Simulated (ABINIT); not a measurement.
# Geometry relaxation, with input and output: Ti₃Al (part 1 of 4)

Ti₃Al (P-6m2, 4 atoms in the cell), computed with Kohn-Sham DFT of a periodic cell, r2SCAN, JTH PAW PBE v2.0, no spin polarisation (ABINIT 10.8.3).

The structure derives from a Materials Project entry.

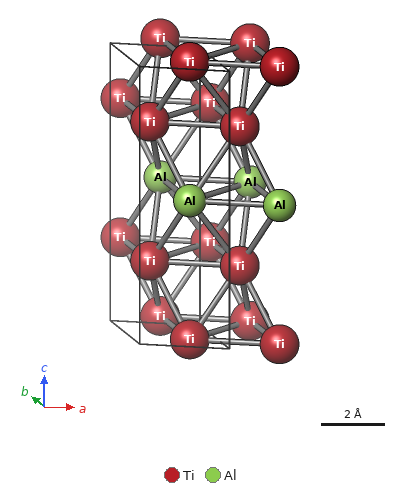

The input geometry (ball-and-stick view of the cell of the calculation, repeated 2 × 2 × 1, seen slightly off an axis). An atom can appear more than once, as a periodic image. Near neighbours in the periodic cell (some may lie outside the picture): Ti has 3 Al at 2.86 Å and 9 Ti at 2.86 to 2.93 Å; Ti has 12 Ti at 2.86 to 2.93 Å; Al has 6 Al at 2.93 Å and 6 Ti at 2.86 Å.

The input
```
# Pseudopotentials
pp_dirpath "./"
pseudos "Ti.GGA_PBE-JTH.xml, Al.GGA_PBE-JTH.xml"

# Structure
acell 3*1.0
rprim
     5.5322530196     0.0000000000     0.0000000000
    -2.7661265097     4.7910716551     0.0000000000
     0.0000000000     0.0000000000    17.4352973067
ntypat 2
znucl 22 13
natom 4
typat 1 1 1 2
xred
     0.3333333333     0.6666666667     0.2494060000
     0.3333333333     0.6666666667     0.7505940000
     0.6666666667     0.3333333333     0.0000000000
     0.6666666667     0.3333333333     0.5000000000
chkprim 0
chksymtnons 0
tolsym 1.0e-6

# Plane-wave basis
ecut 18.0
pawecutdg 36.0

# k points
kptopt 1
ngkpt 7 7 2
nshiftk 1
shiftk 0.0 0.0 0.0

# Exchange and correlation
ixc -497498
usekden 1
pawxcdev 0

# Bands and occupations
nband 24
occopt 3
tsmear 0.05 eV

# SCF cycle
nstep 100
tolvrs 1.0e-7

# Output
iomode 3
prtwf 0
prtden 0
prteig 0
prtebands 0
enunit 2

# Relaxation
ionmov 2
ntime 60
tolmxf 0.0001
optcell 2
dilatmx 1.08
ecutsm 0.5
```

Machine: 4 threads of Arm Neoverse V2, 24 GiB of memory available, shared host.

Launch command:
```bash
mpirun --bind-to none -np 4 abinit run.abi > log 2>&1
```

What the program printed
```
.Version 10.8.3 of ABINIT
 Symmetries : space group P-6 m 2 (#187); Bravais hP (primitive hexag.)
================================================================================
 Values of the parameters that define the memory need of the present run
     intxc =       0    ionmov =       2      iscf =      17    lmnmax =      18
     lnmax =       6     mgfft =      72  mpssoang =       3    mqgrid =    5086
     natom =       4  nloc_mem =       2    nspden =       1   nspinor =       1
    nsppol =       1      nsym =      12    n1xccc =       1    ntypat =       2
    occopt =       3   xclevel =       2
       mpw =        2138          nfft =       41472          nkpt =          16
Pmy_natom=         1
 PAW method is used; the additional fine FFT grid is defined by:
   mgfftf=       108    nfftf =    139968
================================================================================
================================================================================

--------------------------------------------------------------------------------
------------- Echo of variables that govern the present computation ------------
--------------------------------------------------------------------------------
 -outvars: echo values of preprocessed input variables --------
            acell      1.0000000000E+00  1.0000000000E+00  1.0000000000E+00 Bohr
              amu      4.78800000E+01  2.69815390E+01
          chkprim           0
      chksymtnons           0
          dilatmx      1.08000000E+00
             ecut      1.80000000E+01 Hartree
           ecutsm      5.00000000E-01 Hartree
           enunit           2
           ionmov           2
              ixc     -497498
         kptrlatt        7    0    0      0    7    0      0    0    2
          kptrlen      3.48705946E+01
            natom           4
            nband          24
            ngfft          24      24      72
          ngfftdg          36      36     108
             nkpt          16
            nstep         100
             nsym          12
            ntime          60
           ntypat           2
           occopt           3
          optcell           2
        pawecutdg      3.60000000E+01 Hartree
         pawxcdev           0
           prtden           0
        prtebands           0
           prteig           0
          prtkden           1
            prtwf           0
            rprim      5.5322530196E+00  0.0000000000E+00  0.0000000000E+00
                      -2.7661265097E+00  4.7910716551E+00  0.0000000000E+00
                       0.0000000000E+00  0.0000000000E+00  1.7435297307E+01
          spgroup         187
           tolmxf      1.00000000E-04
           tolsym      1.00000000E-06
           tolvrs      1.00000000E-07
           tsmear      1.83746611E-03 Hartree
            typat      1  1  1  2
          usekden           1
           useylm           1
           xangst      1.8165528882E-10  1.6902172892E+00  2.3011100394E+00
                       1.8165528882E-10  1.6902172892E+00  6.9252519543E+00
                       1.4637711106E+00  8.4510864457E-01  0.0000000000E+00
                       1.4637711106E+00  8.4510864457E-01  4.6131809969E+00
            xcart      3.4327874520E-10  3.1940477699E+00  4.3484677601E+00
                       3.4327874520E-10  3.1940477699E+00  1.3086829547E+01
                       2.7661265101E+00  1.5970238849E+00  0.0000000000E+00
                       2.7661265101E+00  1.5970238849E+00  8.7176486534E+00
             xred      3.3333333337E-01  6.6666666663E-01  2.4940600000E-01
                       3.3333333337E-01  6.6666666663E-01  7.5059400000E-01
                       6.6666666670E-01  3.3333333330E-01  0.0000000000E+00
                       6.6666666670E-01  3.3333333330E-01  5.0000000000E-01
            znucl       22.00000   13.00000

================================================================================

 chkinp: Checking input parameters for consistency.

================================================================================
== DATASET  1 ==================================================================

--- !DatasetInfo
iteration_state: {dtset: 1, }
dimensions: {natom: 4, nkpt: 16, mband: 24, nsppol: 1, nspinor: 1, nspden: 1, mpw: 2138, }
cutoff_energies: {ecut:  18.0, pawecutdg:  36.0, }
electrons: {nelect:   3.90000000E+01, charge:   0.00000000E+00, occopt:   3.00000000E+00, tsmear:   1.83746611E-03, }
meta: {optdriver: 0, ionmov: 2, optcell: 2, iscf: 17, paral_kgb: 0, }
...

 Real(R)+Recip(G) space primitive vectors, cartesian coordinates (Bohr,Bohr^-1):
 R(1)=  5.5322530  0.0000000  0.0000000  G(1)=  0.1807582  0.1043608  0.0000000
 R(2)= -2.7661265  4.7910717  0.0000000  G(2)=  0.0000000  0.2087216  0.0000000
 R(3)=  0.0000000  0.0000000 17.4352973  G(3)=  0.0000000  0.0000000  0.0573549
 Unit cell volume ucvol=  4.6212989E+02 bohr^3
 Angles (23,13,12)=  9.00000000E+01  9.00000000E+01  1.20000000E+02 degrees

 Coarse grid specifications (used for wave-functions):

 getcut: wavevector=  0.0000  0.0000  0.0000  ngfft=  24  24  72
         ecut(hartree)=     20.995   => boxcut(ratio)=   2.00206

 Fine grid specifications (used for densities):

 getcut: wavevector=  0.0000  0.0000  0.0000  ngfft=  36  36 108
         ecut(hartree)=     41.990   => boxcut(ratio)=   2.12351

--- Pseudopotential description ------------------------------------------------
- pspini: atom type   1  psp file is ./Ti.GGA_PBE-JTH.xml
 Pseudopotential format is: paw10
 basis_size (lnmax)=  6 (lmn_size= 18), orbitals=   0   0   1   1   2   2
 Spheres core radius: rc_sph= 2.30802695
 Shapefunction is BESSEL type: shapef(r,l)=aa(1,l)*jl(q(1,l)*r)+aa(2,l)*jl(q(2,l)*r)
 Radius for shape functions =  2.01037111
 Compensation charge density is not taken into account in XC energy/potential

- pspini: atom type   2  psp file is ./Al.GGA_PBE-JTH.xml
 Pseudopotential format is: paw10
 basis_size (lnmax)=  4 (lmn_size=  8), orbitals=   0   0   1   1
 Spheres core radius: rc_sph= 1.90363307
 Shapefunction is SIN type: shapef(r)=[sin(pi*r/rshp)/(pi*r/rshp)]**2
 Radius for shape functions =  1.60786206
 Compensation charge density is not taken into account in XC energy/potential

   2.84054438E+03                                ecore*ucvol(ha*bohr**3)
--------------------------------------------------------------------------------

================================================================================

=== [ionmov= 2] Broyden-Fletcher-Goldfarb-Shanno method (forces)
================================================================================

--- Iteration: ( 1/60) Internal Cycle: (1/1)
--------------------------------------------------------------------------------

---SELF-CONSISTENT-FIELD CONVERGENCE--------------------------------------------

--- !BeginCycle
iteration_state: {dtset: 1, itime: 1, icycle: 1, }
solver: {iscf: 17, nstep: 100, nline: 4, wfoptalg: 10, }
tolerances: {tolvrs: 1.00E-07, }
...

     iter   Etot(hartree)      deltaE(h)  residm     nres2
 ETOT  1  -164.49545790563    -1.645E+02 5.379E+00 2.272E+01
 ETOT  2  -165.90127600150    -1.406E+00 3.658E-02 6.660E+00
 ETOT  3  -165.95660467191    -5.533E-02 1.047E-01 4.305E+01
 ETOT  4  -165.90286752465     5.374E-02 4.320E-02 7.941E-01
 ETOT  5  -165.91431531722    -1.145E-02 1.050E-02 1.746E-01
 ETOT  6  -165.91418454414     1.308E-04 4.812E-03 1.087E-01
 ETOT  7  -165.91430187734    -1.173E-04 1.975E-03 1.001E-01
 ETOT  8  -165.91413770488     1.642E-04 2.507E-03 7.310E-03
 ETOT  9  -165.91414911410    -1.141E-05 2.871E-03 3.859E-03
 ETOT 10  -165.91414493038     4.184E-06 7.289E-04 7.576E-05
 ETOT 11  -165.91414546312    -5.327E-07 1.199E-03 1.546E-04
 ETOT 12  -165.91414534352     1.196E-07 4.860E-04 2.471E-05
 ETOT 13  -165.91414534178     1.737E-09 4.873E-04 1.765E-06
 ETOT 14  -165.91414534010     1.682E-09 2.421E-04 1.092E-06
 ETOT 15  -165.91414534019    -8.737E-11 1.739E-04 1.364E-06
 ETOT 16  -165.91414533779     2.394E-09 5.905E-05 1.034E-07
 ETOT 17  -165.91414533793    -1.389E-10 6.367E-05 1.718E-08

 At SCF step   17       nres2   =  1.72E-08 < tolvrs=  1.00E-07 =>converged.

Result for kinetic energy density :

--------------------------------------------------------------------------------
 Total kinetic energy density [Ha/Bohr^3]
)     Maximum=    1.2160E+00  at reduced coord.    0.6667    0.3333    0.0000
)     Minimum=    3.3606E-03  at reduced coord.    0.0000    0.0000    0.1296
   Integrated=    2.3926E+01
--------------------------------------------------------------------------------

 Cartesian components of stress tensor (hartree/bohr^3)
  sigma(1 1)=  2.68531221E-05  sigma(3 2)=  0.00000000E+00
  sigma(2 2)=  2.68531223E-05  sigma(3 1)=  0.00000000E+00
  sigma(3 3)=  4.42742789E-05  sigma(2 1)= -2.78173477E-13

--- !ResultsGS
iteration_state: {dtset: 1, itime: 1, icycle: 1, }
comment   : Summary of ground state results
lattice_vectors:
- [  5.5322530,   0.0000000,   0.0000000, ]
- [ -2.7661265,   4.7910717,   0.0000000, ]
- [  0.0000000,   0.0000000,  17.4352973, ]
lattice_lengths: [   5.53225,    5.53225,   17.43530, ]
lattice_angles: [ 90.000,  90.000, 120.000, ] # degrees, (23, 13, 12)
lattice_volume:   4.6212989E+02
convergence: {deltae: -1.389E-10, res2:  1.718E-08, residm:  6.367E-05, diffor: null, }
etotal    :  -1.65914145E+02
entropy   :   0.00000000E+00
fermie    :   2.82656735E-01
cartesian_stress_tensor: # hartree/bohr^3
- [  2.68531221E-05,  -2.78173477E-13,   0.00000000E+00, ]
- [ -2.78173477E-13,   2.68531223E-05,   0.00000000E+00, ]
- [  0.00000000E+00,   0.00000000E+00,   4.42742789E-05, ]
pressure_GPa:  -9.6090E-01
xred      :
- [  3.3333E-01,   6.6667E-01,   2.4941E-01, Ti]
- [  3.3333E-01,   6.6667E-01,   7.5059E-01, Ti]
- [  6.6667E-01,   3.3333E-01,   0.0000E+00, Ti]
- [  6.6667E-01,   3.3333E-01,   5.0000E-01, Al]
cartesian_forces: # hartree/bohr
- [  1.21679414E-29,   5.62013140E-29,  -2.69331733E-04, ]
- [  1.21679414E-29,   2.81006570E-29,   2.69331733E-04, ]
- [ -1.21679414E-29,  -4.21509855E-29,   1.35525272E-20, ]
- [ -1.21679414E-29,  -4.21509855E-29,   1.35525272E-20, ]
force_length_stats: {min:   1.35525272E-20, max:   2.69331733E-04, mean:   1.34665866E-04, }
...

 Integrated electronic density in atomic spheres:
 ------------------------------------------------
 Atom  Sphere_radius  Integrated_density
    1        2.30803         10.11596895
    2        2.30803         10.11596895
    3        2.30803         10.14116646
    4        1.90363          0.74399955

---OUTPUT-----------------------------------------------------------------------

 Cartesian coordinates (xcart) [bohr]
  3.43278745195782E-10  3.19404776990696E+00  4.34846776007482E+00
  3.43278745195782E-10  3.19404776990696E+00  1.30868295466252E+01
  2.76612651010995E+00  1.59702388487363E+00  0.00000000000000E+00
  2.76612651010995E+00  1.59702388487363E+00  8.71764865335000E+00
 Reduced coordinates (xred)
  3.33333333366667E-01  6.66666666633334E-01  2.49406000000000E-01
  3.33333333366667E-01  6.66666666633334E-01  7.50594000000000E-01
  6.66666666700000E-01  3.33333333300000E-01  0.00000000000000E+00
  6.66666666700000E-01  3.33333333300000E-01  5.00000000000000E-01
 Cartesian forces (fcart) [Ha/bohr]; max,rms= 2.69332E-04 1.09954E-04 (free atoms)
  1.21679414047709E-29  5.62013139644019E-29 -2.69331732991693E-04
  1.21679414047709E-29  2.81006569820740E-29  2.69331732991693E-04
 -1.21679414047709E-29 -4.21509854732380E-29  1.35525271560688E-20
 -1.21679414047709E-29 -4.21509854732380E-29  1.35525271560688E-20
 Gradient of E wrt nuclear positions in reduced coordinates (gred)
 -6.73161305788597E-29 -2.35606457026009E-28  4.69587883883891E-03
 -6.73161305788597E-29 -1.00974195868290E-28 -4.69587883883891E-03
  6.73161305788597E-29  1.68290326447149E-28 -2.36292340223185E-19
  6.73161305788597E-29  1.68290326447149E-28 -2.36292340223185E-19
 Scale of Primitive Cell (acell) [bohr]
  1.00000000000000E+00  1.00000000000000E+00  1.00000000000000E+00
 Real space primitive translations (rprimd) [bohr]
  5.53225301960000E+00  0.00000000000000E+00  0.00000000000000E+00
 -2.76612650970000E+00  4.79107165510000E+00  0.00000000000000E+00
  0.00000000000000E+00  0.00000000000000E+00  1.74352973067000E+01
 Unitary Cell Volume (ucvol) [Bohr^3]=  4.62129888941443E+02
 Angles (23,13,12)= [degrees]
  9.00000000000000E+01  9.00000000000000E+01  1.19999999999293E+02
 Lengths [Bohr]
  5.53225301960000E+00  5.53225301951816E+00  1.74352973067000E+01
 Stress tensor in cartesian coordinates (strten) [Ha/bohr^3]
  2.68531220751055E-05 -2.78173476792757E-13  0.00000000000000E+00
 -2.78173476792757E-13  2.68531222796797E-05  0.00000000000000E+00
  0.00000000000000E+00  0.00000000000000E+00  4.42742789464011E-05
 Total energy (etotal) [Ha]= -1.65914145337931E+02

--- Iteration: ( 2/60) Internal Cycle: (1/1)
--------------------------------------------------------------------------------

---SELF-CONSISTENT-FIELD CONVERGENCE--------------------------------------------

--- !BeginCycle
iteration_state: {dtset: 1, itime: 2, icycle: 1, }
solver: {iscf: 17, nstep: 100, nline: 4, wfoptalg: 10, }
tolerances: {tolvrs: 1.00E-07, }
...

     iter   Etot(hartree)      deltaE(h)  residm     nres2
 ETOT  1  -165.91643610369    -1.659E+02 5.481E+00 5.415E-01
 ETOT  2  -165.91813318137    -1.697E-03 3.801E+00 2.235E+00
 ETOT  3  -165.91367135652     4.462E-03 2.538E-01 8.405E-02
 ETOT  4  -165.91417697897    -5.056E-04 3.387E-02 3.573E-02
 ETOT  5  -165.91412580095     5.118E-05 8.571E-01 3.857E-04
 ETOT  6  -165.91413764268    -1.184E-05 1.502E-03 7.471E-05
 ETOT  7  -165.91413811860    -4.759E-07 2.670E-04 5.702E-05
 ETOT  8  -165.91413803260     8.600E-08 2.183E-05 1.348E-05
 ETOT  9  -165.91413803100     1.599E-09 1.601E-05 2.781E-06
 ETOT 10  -165.91413803022     7.849E-10 3.009E-05 3.089E-08

 At SCF step   10       nres2   =  3.09E-08 < tolvrs=  1.00E-07 =>converged.

Result for kinetic energy density :

--------------------------------------------------------------------------------
 Total kinetic energy density [Ha/Bohr^3]
)     Maximum=    1.2159E+00  at reduced coord.    0.6667    0.3333    0.0000
)     Minimum=    3.3793E-03  at reduced coord.    0.0000    0.0000    0.1296
   Integrated=    2.3935E+01
--------------------------------------------------------------------------------

 Cartesian components of stress tensor (hartree/bohr^3)
  sigma(1 1)=  1.71837732E-05  sigma(3 2)=  0.00000000E+00
  sigma(2 2)=  1.71837734E-05  sigma(3 1)=  0.00000000E+00
  sigma(3 3)=  2.92825499E-05  sigma(2 1)= -2.79608896E-13
```

Timing: the r2SCAN cell relaxation behind this (4 atoms in its input) needed 2.3 min of wall time on 4 MPI ranks of Arm Neoverse V2. The machine was shared with other jobs, which can slow a run.
